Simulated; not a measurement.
# HfGeS: exchanged sites, part 3 of 4

Aim: for HfGeS, find the cost of antisite disorder.

DFT PBE, scalar-relativistic, plane waves, PAW. The steps go on from the part before.

## (5) Relaxing on a coarse mesh

A cheap relaxation: coarse mesh, no symmetry, loose thresholds.

File input.yaml:

```yaml
crystal:
  lattice:
    - [0.0, -7.2715816613, 0.0]
    - [7.2715816613, 0.0, 0.0]
    - [0.0, 0.0, 7.9931641593]
  atoms:
    - { symbol: Ge, position: [0.2515158306, 0.0060786687, 0.2737094187] }
    - { symbol: Hf, position: [0.7475287037, 0.0004919131, 0.2753681754] }
    - { symbol: Ge, position: [0.2458240115, 0.5042022234, 0.2738628203] }
    - { symbol: Hf, position: [0.7475213857, 0.5017089762, 0.274017505] }
    - { symbol: Hf, position: [0.0001047129, 0.2506044334, 0.7250120228] }
    - { symbol: Hf, position: [0.5009489522, 0.2530098624, 0.7264421952] }
    - { symbol: Ge, position: [0.0020213576, 0.7498687095, 0.7253503325] }
    - { symbol: Ge, position: [0.5026968055, 0.754177055, 0.7258442929] }
    - { symbol: Hf, position: [0.5065242659, 0.5032429623, 0.0004794046] }
    - { symbol: Ge, position: [0.9957241905, 0.5016208133, 0.0039201203] }
    - { symbol: Hf, position: [0.4946669988, 0.0012228252, 5.54423e-05] }
    - { symbol: Ge, position: [0.9996460598, 0.0052096402, 0.9982335058] }
    - { symbol: Hf, position: [0.2507952064, 0.2509561023, 0.0023650571] }
    - { symbol: Hf, position: [0.748776652, 0.2587174076, 0.9971329595] }
    - { symbol: Ge, position: [0.2528023349, 0.7515630729, 0.9985240131] }
    - { symbol: Ge, position: [0.7487829809, 0.7533660014, 0.0003786365] }
    - { symbol: S, position: [0.2442384674, 0.9976401512, 0.624280661] }
    - { symbol: S, position: [0.7494504893, 0.0028768294, 0.6179530242] }
    - { symbol: S, position: [0.2550063109, 0.505353985, 0.619997299] }
    - { symbol: S, position: [0.7578245012, 0.5004110162, 0.6185263857] }
    - { symbol: S, position: [0.0046677931, 0.2498778013, 0.3814258405] }
    - { symbol: S, position: [0.5013615376, 0.2516536178, 0.3780509747] }
    - { symbol: S, position: [0.0038531725, 0.7501762496, 0.3795053509] }
    - { symbol: S, position: [0.4993932396, 0.7514674443, 0.3774165929] }
  symmetry: { detect: false }
basis:
  ecutwfc: 420
kpoints:
  mp_grid: { grid: [2, 2, 2], shift: [0.5, 0.5, 0.5] }
hamiltonian:
  xc: pbe
scf:
  occupations: { method: gaussian, width: 0.1 }
  lower_state_search: "off"
output:
  forces: true
  stress: true
  eigenvalues: true
relax:
  adjacent_minimum: "off"
  f_tol: 0.04
  max_steps: 50
  cell: { stress_tol: 0.3 }
```

The run is started by

```console
> dft run input.yaml --threads 4 --pin off --max-ram 9216MiB --backend cpu --events-out ev --progress --plain --runs-dir out
```

Log:

```text
Warning: RAYON_NUM_THREADS=4 ignored (pool sized by the plan → 4); use --threads N
Engine: dft, x86_64-unknown-linux-gnu
Pseudopotentials: kind: paw
Pseudopotential: Ge, paw, valence charge 14, recommended cutoff 420 eV (normal), Ge.paw
Pseudopotential: Hf, paw, valence charge 26, recommended cutoff 420 eV (normal), Hf.paw
Pseudopotential: S, paw, valence charge 6, recommended cutoff 420 eV (normal), S.paw
Functional definition: PBE
  parameter kappa = 0.804
  parameter beta = 0.06672455060314922
  exchange = pbe_x(kappa = kappa, mu = beta*pi^2/3)
  correlation = pbe_c(beta = beta)
Crystal: 24 atoms, lattice volume = 422.646 Å³
Basis set: ecut = 420 eV, 8211 PW (Γ), exchange–correlation on 100×100×108 points (8 copies of the dense FFT grid, shifted against one another)
Bands: 221, of which v1, the nominal top of the filled ones, is band 184 counted from 1 (183 counted from 0)
Symmetry: 1 space group operations
k-points: 4 of 8 (time reversal used)
Non-local potential: Ge, projectors of the file, l = 0: 2, l = 1: 2, l = 2: 3, l = 3: 1
Non-local potential: Hf, projectors of the file, l = 0: 3, l = 1: 2, l = 2: 2, l = 3: 3
Non-local potential: S, projectors of the file, l = 0: 2, l = 1: 2, l = 2: 2
PAW form: soft (Blöchl's): semilocal exchange-correlation on the pseudo side does not see the compensation charge
PAW one-centre angular grid: Ge, 590 points (default); XC on 64 Gauss nodes
PAW one-centre angular grid: Hf, 590 points (default); XC on 64 Gauss nodes
PAW one-centre angular grid: S, 110 points (default); XC on 64 Gauss nodes
Initial density: superposition of atomic densities (neutral atoms: chi_scale 0, normalization atom), corrected by the library's trained network
Initial wavefunctions: pseudopotential atomic-orbital guess
Functional: x = pbe(κ = 0.804, μ = 0.2195149727645171), c = pbe(β = 0.06672455060314922)
SCF iter   1: F=—  HF=-167347.188878 eV  |F-HF|=—  |Δ(HF+E_count)|=         —  Δρ=6.45e-3  dr2=3.92e-1  ethr=1.77e-3  ⟨swp⟩=5.0  Hψ=2813  notcnv=0  defer=19
preconditioner: auto → Resta (q_TF=auto, 2.666 Å⁻¹)  ε∞=4.6  [insulator: Δε(μ)=0.099 eV  Ē_g=17.899 eV  σ=0.100 eV  W_gap=0.52  n_scr=138 (ndim 8)  ℏωp=33.9 eV  f_vac=0.000  D(μ)=15.47/eV (n_scr^D=126)  ε∞_Penn≈4.6]
SCF iter   2: F=—  HF=-167347.135047 eV  |F-HF|=—  |Δ(HF+E_count)|=   5.38e-2  Δρ=3.27e-3  dr2=6.12e-2  ethr=1.06e-4  ⟨swp⟩=1.0  Hψ=1020  notcnv=0  defer=39
SCF iter   3: F=—  HF=-167347.129585 eV  |F-HF|=—  |Δ(HF+E_count)|=   5.46e-3  Δρ=9.19e-4  dr2=3.63e-3  ethr=1.66e-5  ⟨swp⟩=2.0  Hψ=1111  notcnv=0  defer=39
SCF iter   4: F=—  HF=-167347.129614 eV  |F-HF|=—  |Δ(HF+E_count)|=   2.92e-5  Δρ=3.55e-4  dr2=4.01e-4  ethr=9.87e-7  ⟨swp⟩=2.0  Hψ=1503  notcnv=0  defer=39
SCF iter   5: F=—  HF=-167347.129419 eV  |F-HF|=—  |Δ(HF+E_count)|=   1.95e-4  Δρ=1.15e-4  dr2=5.12e-5  ethr=1.09e-7  ⟨swp⟩=3.0  Hψ=1513  notcnv=0  defer=39
SCF iter   6: F=—  HF=-167347.128866 eV  |F-HF|=—  |Δ(HF+E_count)|=   5.53e-4  Δρ=4.13e-5  dr2=5.45e-6  ethr=1.39e-8  ⟨swp⟩=2.0  Hψ=1533  notcnv=0  defer=56
SCF iter   7: F=—  HF=-167347.128867 eV  |F-HF|=—  |Δ(HF+E_count)|=   1.42e-6  Δρ=1.41e-5  dr2=6.59e-7  ethr=1.48e-9  ⟨swp⟩=2.0  Hψ=1499  notcnv=0  defer=56
SCF iter   8: F=-167347.128867 eV  HF=-167347.128867 eV  |F-HF|=7.36e-9  |Δ(HF+E_count)|=   5.28e-8  Δρ=4.90e-6  dr2=8.34e-8  ethr=2.72e-11  ⟨swp⟩=10.0  Hψ=4857  notcnv=0
SCF 1 converged in 8 iterations: F = -167347.128867 eV  dr2 = 8.34e-8
relax step   1: F+E_penalty+E_count = -167347.12886710 eV  Δ(F+E_penalty+E_count) = +0.000e0 eV  max|allowed force component| = 5.256e0 eV/Å  Δτ_max = 0.0000 Å  P = +13.491 GPa  Ω = 422.646 Å³  (8 SCF iters, dr2 threshold 1.00e-7 eV, accepted)
[... from here on, the SCF cycles and remarks between the steps are left out, and one step in 5 is shown ...]
relax step   2: F+E_penalty+E_count = -167351.70591778 eV  Δ(F+E_penalty+E_count) = -4.577e0 eV  max|allowed force component| = 1.766e0 eV/Å  Δτ_max = 0.1950 Å  P = +4.776 GPa  Ω = 450.857 Å³  energy of the carried Pulay correction = -6.676e-3 eV  (10 SCF iters, dr2 threshold 2.40e-6 eV, accepted)
relax step   5: F+E_penalty+E_count = -167354.85911118 eV  Δ(F+E_penalty+E_count) = -5.919e-1 eV  max|allowed force component| = 6.532e-1 eV/Å  Δτ_max = 0.1948 Å  P = -0.422 GPa  Ω = 479.519 Å³  energy of the carried Pulay correction = -1.303e-2 eV  (8 SCF iters, dr2 threshold 2.40e-6 eV, accepted)
relax step  10: F+E_penalty+E_count = -167358.90804851 eV  Δ(F+E_penalty+E_count) = -7.518e-1 eV  max|allowed force component| = 8.312e-1 eV/Å  Δτ_max = 0.1953 Å  P = +0.730 GPa  Ω = 468.920 Å³  energy of the carried Pulay correction = -1.073e-2 eV  (10 SCF iters, dr2 threshold 2.40e-6 eV, accepted)
relax step  15: F+E_penalty+E_count = -167360.32740612 eV  Δ(F+E_penalty+E_count) = -9.812e-2 eV  max|allowed force component| = 2.317e-1 eV/Å  Δτ_max = 0.1963 Å  P = +0.082 GPa  Ω = 481.856 Å³  energy of the carried Pulay correction = -1.353e-2 eV  (7 SCF iters, dr2 threshold 2.40e-6 eV, accepted)
relax step  20: F+E_penalty+E_count = -167360.82915782 eV  Δ(F+E_penalty+E_count) = -1.363e-1 eV  max|allowed force component| = 2.575e-1 eV/Å  Δτ_max = 0.2000 Å  P = -0.328 GPa  Ω = 491.132 Å³  energy of the carried Pulay correction = -1.550e-2 eV  (7 SCF iters, dr2 threshold 2.40e-6 eV, accepted)
relax step  25: F+E_penalty+E_count = -167361.81171680 eV  Δ(F+E_penalty+E_count) = -2.958e-1 eV  max|allowed force component| = 5.202e-1 eV/Å  Δτ_max = 0.1945 Å  P = +0.353 GPa  Ω = 487.437 Å³  energy of the carried Pulay correction = -1.472e-2 eV  (7 SCF iters, dr2 threshold 2.40e-6 eV, accepted)
relax step  30: F+E_penalty+E_count = -167362.15106156 eV  Δ(F+E_penalty+E_count) = -1.689e-2 eV  max|allowed force component| = 1.533e-1 eV/Å  Δτ_max = 0.1130 Å  P = +0.181 GPa  Ω = 484.789 Å³  energy of the carried Pulay correction = -1.416e-2 eV  (7 SCF iters, dr2 threshold 1.78e-6 eV, accepted)
relax step  35: F+E_penalty+E_count = -167362.16738364 eV  Δ(F+E_penalty+E_count) = -1.621e-3 eV  max|allowed force component| = 1.097e-2 eV/Å  Δτ_max = 0.0149 Å  P = +0.031 GPa  Ω = 485.748 Å³  energy of the carried Pulay correction = -1.436e-2 eV  (8 SCF iters, accepted)
relax step  40: F+E_penalty+E_count = -167362.49092522 eV  Δ(F+E_penalty+E_count) = +2.173e-2 eV  max|allowed force component| = 2.237e-1 eV/Å  Δτ_max = 0.1688 Å  P = -0.003 GPa  Ω = 495.698 Å³  energy of the carried Pulay correction = -2.044e-3 eV  (8 SCF iters, dr2 threshold 1.92e-7 eV, rejected (line search))
relax step  45: F+E_penalty+E_count = -167362.54532455 eV  Δ(F+E_penalty+E_count) = -1.147e-2 eV  max|allowed force component| = 1.971e-1 eV/Å  Δτ_max = 0.1949 Å  P = -0.107 GPa  Ω = 496.969 Å³  energy of the carried Pulay correction = -2.318e-3 eV  (7 SCF iters, dr2 threshold 1.28e-6 eV, accepted)
relax step  50: F+E_penalty+E_count = -167362.75153450 eV  Δ(F+E_penalty+E_count) = -4.134e-2 eV  max|allowed force component| = 1.106e-1 eV/Å  Δτ_max = 0.0975 Å  P = +0.025 GPa  Ω = 499.563 Å³  energy of the carried Pulay correction = -2.876e-3 eV  (10 SCF iters, accepted)
Step failed. What follows is not a result of the run: it is the report of the last solve that finished, which converged after 10 SCF iterations.
Free energy (F): -167362.751535 eV
Harris-Foulkes:  -167362.751535 eV  (|F-HF|=6.98e-10)
Internal energy: -167362.722471 eV  (E = F + TS)
E sigma→0 (E₀):  -167362.737003 eV
Entropy (-TS):   -0.029064 eV (-1.211 meV/atom)
Fermi energy:    12.417259 eV
--- Per-component energies (eV) ---
  E_band       = -1872.120042
  E_kinetic    = 5119.110285
  E_local      = -78466.179647  (includes V_loc(G=0)·N_el)
  E_nonlocal   = -6391.319362
  E_hartree    = 36162.462405
  E_xc         = -3780.012607
  E_vxc        = -3344.024038  (∫ρ·V_xc dr)
  E_paw        = -76360.264806  (= ΣΔE_a)
  E_vpaw       = 8885.360014  (= ΣTr[D̂ρ^β])
  E_aug_tail   = 0.004343  (compensation charges beyond the density's cutoff)
  E_ewald      = -43646.523081
  E_smearing   = -0.029064  (= −TS)
  E_closure    = 0.000000  (closes the sum)
  Σ components = -167362.751535   (vs F -167362.751535, Δ=0.00e0)
--- Forces (eV/Å), atoms counted from 1 ---
  atom   1  Ge     0.00895249    -0.01220348     0.03778497
  atom   2  Hf    -0.01307422     0.00752370     0.04854828
  atom   3  Ge    -0.03007330    -0.06726788     0.03877695
  atom   4  Hf     0.04280374     0.06602511     0.01182857
  atom   5  Hf    -0.08176536     0.05362434     0.04261634
  atom   6  Hf    -0.06131722    -0.02459281     0.04262171
  atom   7  Ge    -0.01164541    -0.05184804     0.03193203
  atom   8  Ge     0.01223012    -0.08022009     0.06710475
  atom   9  Hf     0.01310123     0.02231685    -0.11056592
  atom  10  Ge    -0.00708905    -0.00460204    -0.01376289
  atom  11  Hf    -0.02227093     0.06557952    -0.07269133
  atom  12  Ge     0.06130044    -0.02643542    -0.00778266
  atom  13  Hf     0.05992165    -0.00146892    -0.06229878
  atom  14  Hf    -0.00842601     0.07639225    -0.02819628
  atom  15  Ge    -0.02573404    -0.00328726    -0.06087751
  atom  16  Ge     0.03884516     0.06604602    -0.02532731
  atom  17  S     -0.03001965    -0.04987991     0.10921855
  atom  18  S     -0.01582240    -0.01426127     0.02418058
  atom  19  S      0.01156356    -0.01994419    -0.06737246
  atom  20  S      0.08511994     0.01346615     0.05077786
  atom  21  S      0.01892089    -0.02552222    -0.07428026
  atom  22  S     -0.04731620    -0.02395230    -0.02803578
  atom  23  S      0.03760951     0.04699188     0.05785255
  atom  24  S     -0.03584613    -0.01248647    -0.01203604
  max |Σ_I F_I| component: 3.12e-5 eV/Å
--- Stress (GPa, compression-positive) ---
       -0.132465      -0.137136       0.083200
       -0.137136       0.042100       0.207644
        0.083200       0.207644       0.053716
  P = ⅓ Tr σ = -0.0122 GPa (-0.122 kbar)
--- Band table (eV) ---
[... 4 lines left out ...]
End of that report.
Error: variable-cell relaxation did not converge after 50 `relax_step` rows, as none of its last 1 fresh-basis SCF(s) at a relaxed cell met both thresholds with a finite energy. The last misses `relax.cell.stress_tol`: largest allowed force component 1.58e-2 eV/Å (`relax.f_tol` 4.00e-2 eV/Å), stress off the target on the free part of the cell 1.94e0 GPa (`relax.cell.stress_tol` 3.00e-1 GPa), F+E_penalty+E_count -167362.43045172 eV. The closest is row 36, whose structure comes with this error. Larger ratio of force or stress to its threshold at each such SCF whose figures are numbers: 6.458. The dense FFT grid had 50×50×54 points at the cell where the steps before the first such SCF started and, at each such SCF in turn, 50×54×60, so 1 of them had another grid than the one listed just before. After the last such SCF `relax.max_steps` ran out. If the threshold ratios fall while the rows' cell is stable, continue in a new run from this error's structure with a larger `relax.max_steps`. Ratios that fall only as the cell collapses won't converge, and for ratios that don't fall see `relax.cell`. Where this run's directory can be resumed (`checkpoint.write`), a resume goes on for up to `relax.max_steps` more
  cell:  # Å, volume = 485.7476 Å³
    - [-0.2205783747100828, -7.118500797545415, 1.0877401378173568]
    - [8.014829701946162, 0.2205783747100828, 0.014576105567525467]
    - [0.01602253952872317, -1.1956800994901233, 8.704178349082246]
  atoms:
    - { symbol: Ge, position: [0.2871193531338561, 0.024015281590334874, 0.20423415367432973] }
    - { symbol: Hf, position: [0.8955952831741867, -0.004759483261168522, 0.34896325556688046] }
    - { symbol: Ge, position: [0.42145358690438983, 0.6302405390051403, 0.24866845609843652] }
    - { symbol: Hf, position: [0.8606574966685052, 0.5102411927202244, 0.3159347059636084] }
    - { symbol: Hf, position: [-0.015179934462812794, 0.23329746537013368, 0.727979722376695] }
    - { symbol: Hf, position: [0.4840673971422871, 0.27693501326114484, 0.6671259334573728] }
    - { symbol: Ge, position: [-0.04664307987485258, 0.7538494449695128, 0.8461392197405588] }
    - { symbol: Ge, position: [0.3792717059216011, 0.6407436468434969, 0.7141402521866633] }
    - { symbol: Hf, position: [0.5944138458814563, 0.5564516226251736, -0.09472563712995305] }
    - { symbol: Ge, position: [0.9019289246079928, 0.4518896282426844, -0.009379592990157726] }
    - { symbol: Hf, position: [0.2978359326364285, -0.0571690722634236, -0.1409201054947552] }
    - { symbol: Ge, position: [0.9285703182494678, 0.03267254305538868, 1.0204994381848247] }
    - { symbol: Hf, position: [0.2121746840581881, 0.3055943135793926, 0.03509605273744364] }
    - { symbol: Hf, position: [0.6115290426762525, 0.20688892835538075, 1.0899064191975676] }
    - { symbol: Ge, position: [0.18813736684965238, 0.6519879860002534, 1.0370438793784464] }
    - { symbol: Ge, position: [0.582922678359943, 0.867814309801836, 0.016982920969393592] }
    - { symbol: S, position: [0.24618068299015372, 1.0399271140177997, 0.6031662288170693] }
    - { symbol: S, position: [0.7251114204474689, 0.035233271563673424, 0.6573927305435792] }
    - { symbol: S, position: [0.25475150573829836, 0.449426014411275, 0.5746707974222767] }
    - { symbol: S, position: [0.7958677532237417, 0.45594122322510006, 0.6333087481607744] }
    - { symbol: S, position: [0.08084896525523291, 0.28278157262003656, 0.33595216095273456] }
    - { symbol: S, position: [0.6229897721592677, 0.24118870294849357, 0.36488134438027] }
    - { symbol: S, position: [0.07614695745826658, 0.7300012482991057, 0.3961492110520968] }
    - { symbol: S, position: [0.625924301301029, 0.7403052547190097, 0.40464173565384515] }
```

Wall time 10 min (4 threads of Intel Xeon Platinum 8559C (Emerald Rapids), shared host); peak memory 2.3 GiB.

The steps of the relaxation, one in 2:

```
step  energy from step 1 (eV/cell)  largest force component (eV/Å)  pressure (GPa)  volume (Å³)
   1                        0.0000                          5.2563           13.49       422.65
   3                       -6.5047                          0.7535            1.33       469.17
   5                       -7.7302                          0.6532           -0.42       479.52
   7                       -9.4780                          1.0466           -0.29       474.59
   9                      -11.0274                          0.8973            0.54       467.31
  11                      -12.3941                          0.6953            0.35       473.93
  13                      -12.9757                          0.3682           -0.45       483.55
  15                      -13.1985                          0.2317            0.08       481.86
  17                      -13.3881                          0.4651           -0.15       485.81
  19                      -13.5640                          0.4658           -0.06       486.82
  21                      -13.8203                          0.3318            0.03       486.78
  23                      -14.1522                          0.2818            0.12       488.19
  25                      -14.6829                          0.5202            0.35       487.44
 27x                      -14.8817                          0.4842           -0.09       486.27
  29                      -15.0053                          0.1688           -0.09       485.42
  31                      -15.0326                          0.0838            0.12       485.78
  33                      -15.0369                          0.0571           -0.12       486.37
  35                      -15.0385                          0.0110            0.03       485.75
  37                      -15.3467                          0.0727            0.23       490.63
  39                      -15.3838                          0.0554           -0.01       494.48
  41                      -15.3891                          0.0440           -0.01       494.91
  43                      -15.3973                          0.0549            0.02       495.47
  45                      -15.4165                          0.1971           -0.11       496.97
  47                      -15.4938                          0.3798            0.00       497.62
  49                      -15.5813                          0.1567            0.01       498.06
  50                      -15.6227                          0.1106            0.03       499.56
```

Step 1 is the start. Step 36 repeats the geometry before on a plane-wave basis chosen anew for that cell, so the energy can jump there without any move; the table keeps such jumps. 5 steps were tried and not accepted (marked x). After 50 steps the program gave up without meeting its thresholds.

| input's cell | before | last step | change |
| --- | --- | --- | --- |
| a (Å) | 7.272 | 7.356 | +1.2 % |
| b (Å) | 7.272 | 7.858 | +8.1 % |
| c (Å) | 7.993 | 9.056 | +13.3 % |
| α (°) | 90.00 | 91.17 | +1.17° |
| β (°) | 90.00 | 72.71 | -17.29° |
| γ (°) | 90.00 | 91.66 | +1.66° |
| volume (Å³/atom) | 17.61 | 20.82 | +18.2 % |

Largest move: Hf11, 2.28 Å, apart from the change of the cell.

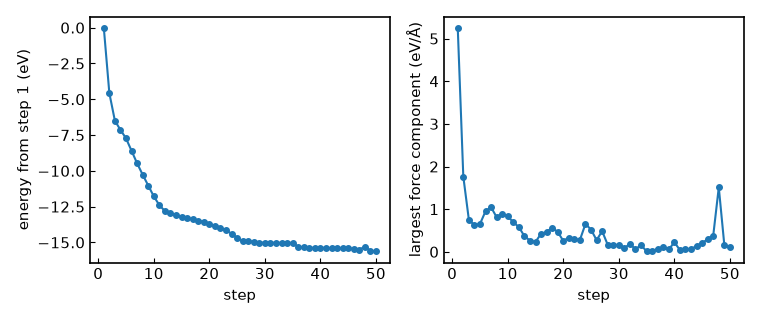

How energy and force went from step to step.

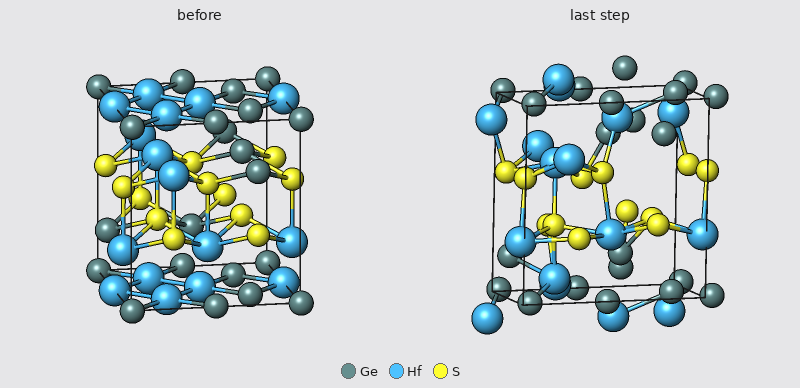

Before and after, at one scale, seen slightly off an axis. One cell is drawn; atoms on the faces stand again on the opposite ones.

(Continued in part 4 of 4.)
